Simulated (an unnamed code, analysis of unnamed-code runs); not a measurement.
# TiO2 (I4_1/amd), nudged elastic band: H transfer from O to O (q = +1), part 2 of 2

How high is the barrier when H changes place in TiO2 (I4_1/amd)? The case: H transfer from O to O, charge +1, in a cell of 48 host atoms with 1 H put in.

unnamed code; plane-wave PAW DFT, PBEsol; nudged elastic band between two relaxed defect structures at fixed charge in a uniform background.

So far: The starting structure; Relaxation of the start point, charge +1; Relaxation of the end point, charge +1.

### 4. Nudged elastic band, charge +1

3 movable images are laid between the ends on a pair-potential path, which keeps atoms from colliding in the first guess. Each image feels the true force across the path and a spring force along it. The highest image is set to climb to the top of the path.

This step: plane-wave PAW DFT, PBEsol; nudged elastic band between two relaxed defect structures at fixed charge in a uniform background.

qp1_c48k1s.neb/input.yaml reads:

```yaml
crystal:
  lattice:
    - [7.53758642, 0.0, 0.0]
    - [0.0, 7.53758642, 0.0]
    - [0.0, 0.0, 9.55830747]
  atoms:
    - { symbol: Ti, position: [-0.0021237, -0.00584811, -0.00272767] }
    - { symbol: Ti, position: [0.23685361, 0.24302962, 0.50155175] }
    - { symbol: Ti, position: [-0.00157504, 0.24459681, 0.24350288] }
    - { symbol: Ti, position: [0.24908006, -0.00370866, 0.74952097] }
    - { symbol: O, position: [-0.00211883, 0.23777796, 0.45745327] }
    - { symbol: O, position: [0.24782571, -0.00381557, 0.95540555] }
    - { symbol: O, position: [-0.00154043, -0.00453902, 0.203998] }
    - { symbol: O, position: [0.24448145, 0.2464763, 0.70603772] }
    - { symbol: O, position: [-0.00241676, 0.24586702, 0.04144922] }
    - { symbol: O, position: [0.26882073, -0.0009937, 0.53882029] }
    - { symbol: O, position: [-0.00182025, -0.00468128, 0.78913958] }
    - { symbol: O, position: [0.25068557, 0.23995924, 0.29447354] }
    - { symbol: Ti, position: [-0.00231088, 0.49751582, -0.00138692] }
    - { symbol: Ti, position: [0.24646185, 0.74570352, 0.49810664] }
    - { symbol: Ti, position: [-0.00139654, 0.74660717, 0.24851771] }
    - { symbol: Ti, position: [0.24666527, 0.49798156, 0.74877543] }
    - { symbol: O, position: [-0.00203324, 0.76024273, 0.45655645] }
    - { symbol: O, position: [0.24821339, 0.49570019, 0.95550664] }
    - { symbol: O, position: [-0.00159109, 0.49503735, 0.20763878] }
    - { symbol: O, position: [0.24789017, 0.74794181, 0.70481989] }
    - { symbol: O, position: [-0.00221402, 0.74550461, 0.04105071] }
    - { symbol: O, position: [0.23476723, 0.49724545, 0.54102128] }
    - { symbol: O, position: [-0.00185237, 0.49851304, 0.79245484] }
    - { symbol: O, position: [0.24827387, 0.74644785, 0.29122737] }
    - { symbol: Ti, position: [0.49764265, -0.00771174, -0.00309444] }
    - { symbol: Ti, position: [0.75842824, 0.24187763, 0.50153421] }
    - { symbol: Ti, position: [0.49837764, 0.24338988, 0.2375781] }
    - { symbol: Ti, position: [0.74783751, -0.00392261, 0.74982387] }
    - { symbol: O, position: [0.49806706, 0.30095076, 0.46171437] }
    - { symbol: O, position: [0.74813522, -0.00400052, 0.95531097] }
    - { symbol: O, position: [0.49831495, -0.0056262, 0.2068618] }
    - { symbol: O, position: [0.75212904, 0.24616501, 0.70595456] }
    - { symbol: O, position: [0.49787385, 0.24526697, 0.040297] }
    - { symbol: O, position: [0.72691252, -0.00116544, 0.53848093] }
    - { symbol: O, position: [0.49810875, -0.00251783, 0.79239777] }
    - { symbol: O, position: [0.74554101, 0.23943043, 0.29438655] }
    - { symbol: Ti, position: [0.49787416, 0.49891727, -0.00473397] }
    - { symbol: Ti, position: [0.74848847, 0.74511496, 0.49788692] }
    - { symbol: Ti, position: [0.49851335, 0.74298524, 0.24801987] }
    - { symbol: Ti, position: [0.7502763, 0.4978917, 0.74845688] }
    - { symbol: O, position: [0.49800317, 0.72222106, 0.4554338] }
    - { symbol: O, position: [0.74779461, 0.49583309, 0.95546169] }
    - { symbol: O, position: [0.49867418, 0.49573303, 0.20316071] }
    - { symbol: O, position: [0.748764, 0.74805952, 0.70477035] }
    - { symbol: O, position: [0.49760852, 0.74576403, 0.03941669] }
    - { symbol: O, position: [0.76094491, 0.49716261, 0.54125283] }
    - { symbol: O, position: [0.49817378, 0.49608931, 0.78815093] }
    - { symbol: O, position: [0.74813481, 0.74658529, 0.29117946] }
    - { symbol: H, position: [0.49849187, 0.43226308, 0.4692967] }
total_charge: 1
basis:
  ecutwfc: 420
  xc_grid: 2
hamiltonian:
  xc: pbesol
kpoints:
  mp_grid: { grid: [1, 1, 1], shift: [0.25, 0.25, 0.25] }
scf:
  occupations: { method: fixed }
  max_iter: 100
output:
  forces: true
neb:
  images: 3
  f_tol: 0.04
  climbing: true
  initial_path: idpp
  max_iterations: 45
  order_check: false
  final_atoms:
    - { symbol: Ti, position: [-0.00090234, -0.00301996, -0.00331814] }
    - { symbol: Ti, position: [0.24813599, 0.24312096, 0.50864743] }
    - { symbol: Ti, position: [-0.01224773, 0.24205013, 0.24483233] }
[... 1 atom line left out ...]
    - { symbol: O, position: [0.00090515, 0.24008219, 0.45184768] }
[... 4 atom lines left out ...]
    - { symbol: O, position: [0.24830993, -0.00583009, 0.5393241] }
[... 1 atom line left out ...]
    - { symbol: O, position: [0.24871231, 0.30023365, 0.28428766] }
[... 9 atom lines left out ...]
    - { symbol: O, position: [0.24786234, 0.49549661, 0.54314325] }
[... 4 atom lines left out ...]
    - { symbol: Ti, position: [0.509342, 0.24091272, 0.24470841] }
[... 1 atom line left out ...]
    - { symbol: O, position: [0.49579295, 0.24023286, 0.45192197] }
[... 1 atom line left out ...]
    - { symbol: O, position: [0.477964, -0.00160865, 0.2078938] }
[... 4 atom lines left out ...]
    - { symbol: O, position: [0.74857508, 0.23654992, 0.28886046] }
[... 6 atom lines left out ...]
    - { symbol: O, position: [0.51216255, 0.49676481, 0.20487697] }
[... 5 atom lines left out ...]
    - { symbol: H, position: [0.24919386, 0.43153368, 0.27664299] }
```

The run is started by

```bash
> dft run input.yaml --threads 32 --pin off --max-ram 84787MiB --backend cuda --events-out ev --progress --plain --runs-dir out --max-vram 78GiB
```

Numbers of over 12 decimals in the logs are rounded to 6 here.

What it wrote:

```text
[...]
Warning: neb: disabling space-group detection — the band's intermediate images generally break the endpoint symmetry, so the full k-mesh is solved, and no spatial operation symmetrises the density, except that a semilocal band can use its path's symmetry [...]
[...]
parallel-image band execution: 3 concurrent image workers
NEB image 0
[...]
Crystal: 49 atoms, lattice volume = 543.057 Å³
Basis set: ecut = 420 eV, 10615 PW (Γ), exchange–correlation on 108×108×128 points (8 copies of the dense FFT grid, shifted against one another)
Bands: 241, of which v1, the nominal top of the filled ones, is band 192 counted from 1 (191 counted from 0)
Symmetry: 1 space group operations
k-points: 1
[...]
SCF iter   1: F=—  HF=-57623.313615 eV  |F-HF|=—  |Δ(HF+E_count)|=         —  Δρ=1.54e-2  dr2=1.16e0  ethr=1.77e-3  ⟨swp⟩=4.0  Hψ=732  notcnv=0  defer=45
[...]
SCF iter   2: F=—  HF=-57623.141259 eV  |F-HF|=—  |Δ(HF+E_count)|=   1.72e-1  Δρ=7.50e-3  dr2=2.48e-1  ethr=3.02e-4  ⟨swp⟩=2.0  Hψ=386  notcnv=0  defer=46
[...]
SCF iter  11: F=-57623.105353 eV  HF=-57623.105353 eV  |F-HF|=1.21e-8  |Δ(HF+E_count)|=   4.65e-8  Δρ=2.38e-6  dr2=3.87e-8  ethr=2.60e-11  ⟨swp⟩=4.0  Hψ=723  notcnv=0
SCF 1 converged in 11 iterations: F = -57623.105353 eV  dr2 = 3.87e-8
[...]
NSCF: frozen V_eff on 1 k-points
NEB image 4
[...]
SCF 2 converged in 11 iterations: F = -57623.106596 eV  dr2 = 4.00e-8
[...]
NEB end point (image 0): max|allowed force component| = 2.893e-3 eV/Å (the criterion of neb.relax_end_points is 1.000e-2)
NEB end point (image 4): max|allowed force component| = 6.421e-3 eV/Å (the criterion of neb.relax_end_points is 1.000e-2)
NEB image 1
[...]
SCF 3 converged in 11 iterations: F = -57621.216608 eV  dr2 = 8.06e-8
NEB image 2
[...]
SCF 4 converged in 11 iterations: F = -57619.991486 eV  dr2 = 7.66e-8
[...]
NEB image 3
[...]
SCF 5 converged in 11 iterations: F = -57621.195805 eV  dr2 = 6.96e-8
[...]
SCF 7 converged in 11 iterations: F = -57620.816776 eV  dr2 = 2.10e-8
[...]
SCF 9 converged in 11 iterations: F = -57622.112328 eV  dr2 = 3.99e-8
[...]
SCF 11 converged in 11 iterations: F = -57621.659893 eV  dr2 = 4.31e-8
[...]
SCF 13 converged in 9 iterations: F = -57621.358004 eV  dr2 = 5.53e-8
[...]
SCF 15 converged in 9 iterations: F = -57622.561139 eV  dr2 = 2.63e-8
[...]
SCF 17 converged in 8 iterations: F = -57622.587191 eV  dr2 = 9.37e-8
[...]
SCF 19 converged in 9 iterations: F = -57621.542165 eV  dr2 = 2.34e-8
[...]
SCF 21 converged in 8 iterations: F = -57622.616265 eV  dr2 = 2.51e-8
[...]
SCF 23 converged in 8 iterations: F = -57622.617527 eV  dr2 = 5.58e-8
[...]
SCF 25 converged in 9 iterations: F = -57621.570494 eV  dr2 = 4.08e-8
[...]
SCF 27 converged in 8 iterations: F = -57622.607676 eV  dr2 = 5.18e-8
[...]
SCF 29 converged in 8 iterations: F = -57622.612387 eV  dr2 = 4.67e-8
[...]
SCF 31 converged in 7 iterations: F = -57621.572644 eV  dr2 = 2.70e-8
[...]
SCF 33 converged in 6 iterations: F = -57622.615502 eV  dr2 = 4.70e-8
[...]
SCF 35 converged in 6 iterations: F = -57622.615277 eV  dr2 = 5.75e-8
[...]
forward barrier  = 1.531342 eV
  backward barrier = 1.532585 eV
  climbing image's point = of an order that was not read
  energies are F+E_penalty+E_count in eV, relative to image 0
  image     s (Å)  Δ vs image 0  max|band force component| (eV/Å)
      0    0.0000      0.000000                                 —
      1    0.8056      0.489851                          2.061e-2
  *   2    1.6114      1.531342                          1.615e-2
      3    2.4134      0.490076                          1.583e-2
      4    3.2153     -0.001243                                 —
  climbing-image geometry (image 2):
  cell:  # Å, volume = 543.0572 Å³
    - [7.53758642, 0.0, 0.0]
    - [0.0, 7.53758642, 0.0]
    - [0.0, 0.0, 9.55830747]
  atoms:
    - { symbol: Ti, position: [-0.002755, 0.000230, -0.000462] }
    - { symbol: Ti, position: [0.228109, 0.233284, 0.515981] }
    - { symbol: Ti, position: [0.006575, 0.253612, 0.247279] }
    - { symbol: Ti, position: [0.247745, -0.010663, 0.753190] }
    - { symbol: O, position: [-0.005468, 0.238874, 0.457182] }
    - { symbol: O, position: [0.247804, -0.003778, 0.955373] }
    - { symbol: O, position: [0.015625, 0.002352, 0.206557] }
    - { symbol: O, position: [0.244469, 0.243625, 0.711252] }
    - { symbol: O, position: [-2.513849791225414e-6, 0.250777, 0.043196] }
    - { symbol: O, position: [0.257007, -0.006605, 0.541253] }
    - { symbol: O, position: [-0.002653, -0.001672, 0.790167] }
    - { symbol: O, position: [0.257782, 0.280422, 0.297457] }
    - { symbol: Ti, position: [-0.003765, 0.502053, -0.000953] }
    - { symbol: Ti, position: [0.246714, 0.737259, 0.497520] }
    - { symbol: Ti, position: [-0.000893, 0.752272, 0.249227] }
    - { symbol: Ti, position: [0.247785, 0.499329, 0.751278] }
    - { symbol: O, position: [-0.001829, 0.758701, 0.455954] }
    - { symbol: O, position: [0.248183, 0.499089, 0.957739] }
    - { symbol: O, position: [-0.010228, 0.500739, 0.207440] }
    - { symbol: O, position: [0.247766, 0.745846, 0.707784] }
    - { symbol: O, position: [-0.004059, 0.750972, 0.041987] }
    - { symbol: O, position: [0.234993, 0.495850, 0.545517] }
    - { symbol: O, position: [-0.001954, 0.497334, 0.792459] }
    - { symbol: O, position: [0.248926, 0.735369, 0.291245] }
    - { symbol: Ti, position: [0.499333, -0.009526, -0.007050] }
    - { symbol: Ti, position: [0.739546, 0.252927, 0.499052] }
    - { symbol: Ti, position: [0.518229, 0.233914, 0.230106] }
    - { symbol: Ti, position: [0.749793, -0.001231, 0.746649] }
    - { symbol: O, position: [0.488983, 0.280281, 0.448884] }
    - { symbol: O, position: [0.749302, -1.82464657153251e-5, 0.956078] }
    - { symbol: O, position: [0.490308, -0.006264, 0.205099] }
    - { symbol: O, position: [0.746418, 0.249956, 0.703030] }
    - { symbol: O, position: [0.501651, 0.244327, 0.034930] }
    - { symbol: O, position: [0.731509, 0.001997, 0.539639] }
    - { symbol: O, position: [0.498932, -0.005533, 0.790758] }
    - { symbol: O, position: [0.752078, 0.238564, 0.289029] }
    - { symbol: Ti, position: [0.498843, 0.500660, -0.004899] }
    - { symbol: Ti, position: [0.747152, 0.751551, 0.496910] }
    - { symbol: Ti, position: [0.499394, 0.738034, 0.248890] }
    - { symbol: Ti, position: [0.750352, 0.500705, 0.747197] }
    - { symbol: O, position: [0.497679, 0.736185, 0.454976] }
    - { symbol: O, position: [0.748472, 0.499380, 0.953829] }
    - { symbol: O, position: [0.512227, 0.496225, 0.200638] }
    - { symbol: O, position: [0.750441, 0.750144, 0.704289] }
    - { symbol: O, position: [0.498215, 0.746731, 0.038472] }
    - { symbol: O, position: [0.757061, 0.500340, 0.538875] }
    - { symbol: O, position: [0.498289, 0.497283, 0.788586] }
    - { symbol: O, position: [0.748503, 0.758091, 0.290358] }
    - { symbol: H, position: [0.373179, 0.348238, 0.373190] }
```

The job ended after 8.4 s (1 × NVIDIA GB200 with 32 threads of Arm Neoverse V2, shared host; peak memory 1.5 GiB; 34 s of CPU time).

The column dr2 measures how far the density is from self-consistency, as an energy; F and HF (Harris–Foulkes) agree once it is small.

The path, image by image:

```csv
image,path (Å),energy (eV),"H49: x, y, z (Å)"
0,0.000,0.0000,"3.757, 3.258, 4.486"
1,0.806,0.4899,"3.318, 2.993, 3.993"
2,1.611,1.5313,"2.813, 2.625, 3.567"
3,2.413,0.4901,"2.311, 2.992, 3.142"
4,3.215,-0.0012,"1.878, 3.253, 2.644"
```

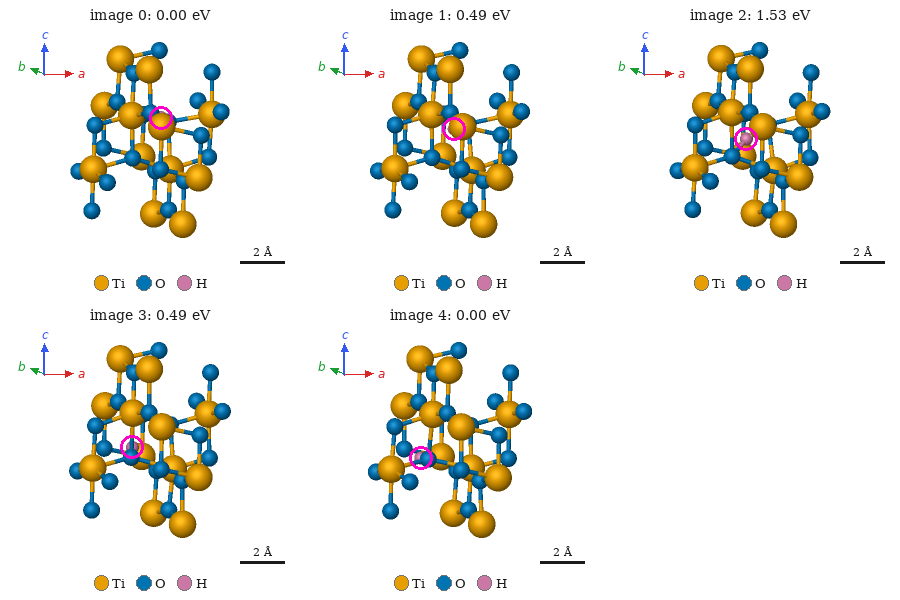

Images along the path; H49 is ringed. H lies hidden behind other atoms in this view.

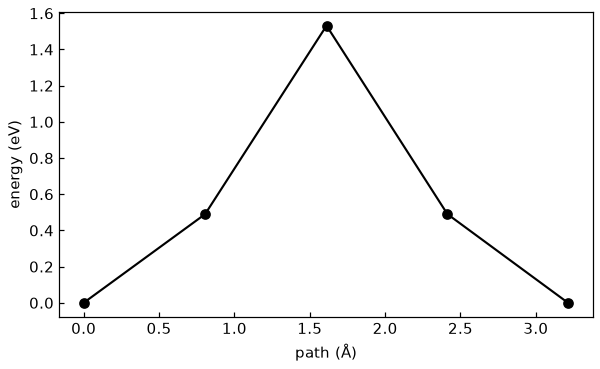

Energy along the path.

This step gave:

- free energy: -57621.5740 eV
- barrier forward: 1.531 eV
- barrier backward: 1.533 eV
- end less start: -0.001243 eV
- hop length: 2.631 Å

Track of the atom that was set to move:

```csv
image,x (Å),y (Å),z (Å),nearest neighbour,distance (Å)
0,3.757,3.258,4.486,O,0.992
1,3.318,2.993,3.993,O,0.995
2,2.813,2.625,3.567,O,1.242
3,2.311,2.992,3.142,O,0.995
4,1.878,3.253,2.644,O,0.992
```

The band met its tolerance of 0.04 eV/Å after 11 iterations, with image 2 on top (the start counts as 0). H49, which moves farthest between the ends, has 1 O at 0.99 Å nearest at the start and 2 O at 1.24 Å at the top.

### 5. Single point at the top of the path, PBEsol

A single point at the top of the band gives the levels near the gap and the populations there.

This step: plane-wave PAW DFT, PBEsol; single point of a defect supercell on a structure of the PBEsol path.

qp1_c48k1s.top.probe/input.yaml reads:

```yaml
crystal:
  lattice:
    - [7.53758642, 0.0, 0.0]
    - [0.0, 7.53758642, 0.0]
    - [0.0, 0.0, 9.55830747]
  atoms:
    - { symbol: Ti, position: [-0.00275495, 0.00022992, -0.00046195] }
    - { symbol: Ti, position: [0.22810883, 0.23328377, 0.51598105] }
[... 2 atom lines left out ...]
    - { symbol: O, position: [-0.00546774, 0.2388743, 0.45718199] }
[... 4 atom lines left out ...]
    - { symbol: O, position: [0.25700701, -0.00660451, 0.54125252] }
[... 1 atom line left out ...]
    - { symbol: O, position: [0.25778232, 0.28042213, 0.29745652] }
[... 9 atom lines left out ...]
    - { symbol: O, position: [0.23499286, 0.49585014, 0.54551711] }
[... 3 atom lines left out ...]
    - { symbol: Ti, position: [0.73954571, 0.25292676, 0.49905236] }
    - { symbol: Ti, position: [0.51822867, 0.23391385, 0.23010641] }
[... 1 atom line left out ...]
    - { symbol: O, position: [0.48898318, 0.28028059, 0.44888433] }
[... 1 atom line left out ...]
    - { symbol: O, position: [0.49030825, -0.00626391, 0.20509852] }
[... 4 atom lines left out ...]
    - { symbol: O, position: [0.75207764, 0.23856368, 0.28902891] }
[... 6 atom lines left out ...]
    - { symbol: O, position: [0.51222717, 0.49622465, 0.2006376] }
[... 5 atom lines left out ...]
    - { symbol: H, position: [0.37317873, 0.34823804, 0.37319026] }
total_charge: 1
basis:
  ecutwfc: 420
  xc_grid: 2
hamiltonian:
  xc: pbesol
kpoints:
  mp_grid: { grid: [1, 1, 1], shift: [0.25, 0.25, 0.25] }
scf:
  occupations: { method: fixed }
  max_iter: 100
output:
  forces: true
  eigenvalues: true
  eigenstates: { localisation: true }
  populations: true
  write_density: true
  write_potential: true
  volumetric_format: npy
  elf: true
checkpoint:
  write: "../qp1_c48k1s.top.probe.run"
  compress: false
  write_wavefunctions: false
  write_every: 100000
```

What it wrote:

```text
[...]
Crystal: 49 atoms, lattice volume = 543.057 Å³
Basis set: ecut = 420 eV, 10615 PW (Γ), exchange–correlation on 108×108×128 points (8 copies of the dense FFT grid, shifted against one another)
Bands: 241, of which v1, the nominal top of the filled ones, is band 192 counted from 1 (191 counted from 0)
Symmetry: 1 space group operations
[...]
k-points: 1
[...]
SCF iter   1: F=—  HF=-57621.789516 eV  |F-HF|=—  |Δ(HF+E_count)|=         —  Δρ=1.58e-2  dr2=1.23e0  ethr=1.77e-3  ⟨swp⟩=3.0  Hψ=779  notcnv=0  defer=45
[...]
SCF iter   6: F=—  HF=-57621.571371 eV  |F-HF|=—  |Δ(HF+E_count)|=   6.65e-5  Δρ=1.02e-4  dr2=6.17e-5  ethr=1.42e-7  ⟨swp⟩=2.0  Hψ=390  notcnv=0  defer=46
[...]
Fermi energy:    7.110948 eV
[...]
atom  29  O      0.00455714    -0.00252683    -0.00408583
  [... 1 atom left out ...]
  atom  31  O     -0.00287730    -0.00000236     0.00087872
  [... 4 atoms left out ...]
  atom  36  O      0.00075610    -0.00330311     0.00131356
  [... 6 atoms left out ...]
  atom  43  O     -0.00553145     0.00461681    -0.00241909
  [... 5 atoms left out ...]
  atom  49  H     -0.00880232     0.00209234    -0.00704244
  max |Σ_I F_I| component: 2.93e-5 eV/Å
--- Band table (eV) ---
[...]
--- Löwdin populations: 49 sites ---
  site symbol       q [e]
     0     Ti     10.6494
     1     Ti     10.6803
  [... 7 atoms left out ...]
     9      O      6.6043
  [... 1 atom left out ...]
    11      O      6.6614
  [... 9 atoms left out ...]
    21      O      6.6179
  [... 4 atoms left out ...]
    26     Ti     10.6805
  [... 1 atom left out ...]
    28      O      6.6601
  [... 1 atom left out ...]
    30      O      6.6038
  [... 4 atoms left out ...]
    35      O      6.5938
  [... 6 atoms left out ...]
    42      O      6.6189
  [... 5 atoms left out ...]
    48      H      0.6580
  spilling = 0.003477 (of n_electrons = 384.000000)
[key lines of the parts left out:]
SCF converged after 12 iterations
Free energy (F): -57621.574011 eV
```

Wall time 1.6 s (1 × NVIDIA GB200 with 32 threads); peak memory 1.2 GiB.

Read from the output:

| Item | Value |
| --- | --- |
| free energy | -57621.5740 eV |

From eigenstates.tsv, first k-point; energies on the run's zero. The participation number counts the atoms that a state is spread over, of 49; bands count from 0.

```csv
spin,band,energy (eV),occupation,participation,largest share on,share
both,186,6.798,2.00,23.8,O17,0.11
both,187,6.819,2.00,22.1,O41,0.09
both,188,6.916,2.00,29.8,O11,0.06
both,189,6.961,2.00,30.6,O21,0.06
both,190,7.082,2.00,31.5,O46,0.05
both,191,7.111,2.00,30.1,O19,0.06
both,192,10.030,0.00,21.6,Ti3,0.09
both,193,10.058,0.00,21.2,Ti28,0.08
both,194,10.221,0.00,17.5,Ti25,0.09
both,195,10.247,0.00,18.4,Ti26,0.10
both,196,10.303,0.00,13.1,Ti3,0.15
```

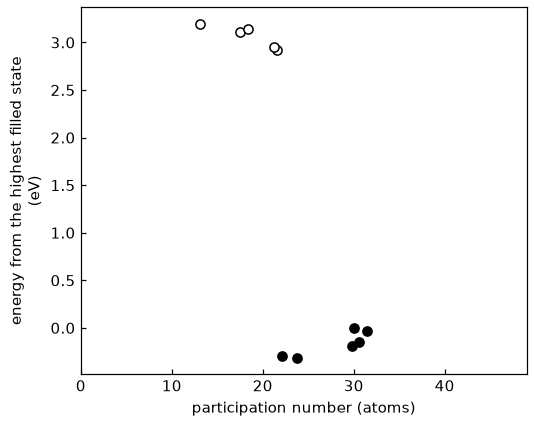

States next to the filling edge at the first k-point: energy against spread. Filled marks are occupied, open marks empty.

Under PBEsol at one point at (¼, ¼, ¼), the highest filled state is spread over 30 of 49 atoms, and the lowest empty one, 2.92 eV above it, is spread over 22 of 49 atoms.

Valence electrons by atom (Löwdin), nearest atoms first, with the excess over far atoms of the same element, which can also hold differences between inequivalent host sites (the log counts sites from 0):

```csv
atom,distance from the centre (Å),electrons,excess
H49,0.74,0.658,-
O29,1.14,6.660,0.053
O12,1.18,6.661,0.055
Ti2,1.75,10.680,0.027
Ti27,1.76,10.681,0.027
O10,2.66,6.604,-0.002
O31,2.67,6.604,-0.003
O22,2.68,6.618,0.011
```

The distance between the highest filled and the lowest empty level goes from 2.85 eV at the start to 2.92 eV at the top.

### 6. What came out

| Quantity | Value |
| --- | --- |
| barrier forward | 1.53 eV |
| barrier backward | 1.53 eV |
| end less start | 0.00 eV |
| hop length | 2.63 Å |
| band iterations, as the log counts them | 11 |

**Reading.** The top of the band lies 1.53 eV above the start and 1.53 eV above the end, which are alike in energy and neighbours. For hydrogen, zero-point energy and tunnelling change the rate much, so no rate follows from this barrier alone. The order of the top as a saddle was not checked for all atoms, so a bent path could be lower. No image-charge correction is applied; it largely cancels along a path if the charge stays localised alike. Limits: one k-point off the zone centre stands for the whole zone; periodic copies of the defect are only 7.5 Å apart.

[Logs are printed without paths, hosts, clocks, repeated set-up lines and the standing remarks that a program may print on its own settings, such as how far it seeks lower states.]

[Hosts, paths, dates, database ids (printed as entryN), source tags and the programs' standing remarks are cut or masked in the printed files.]
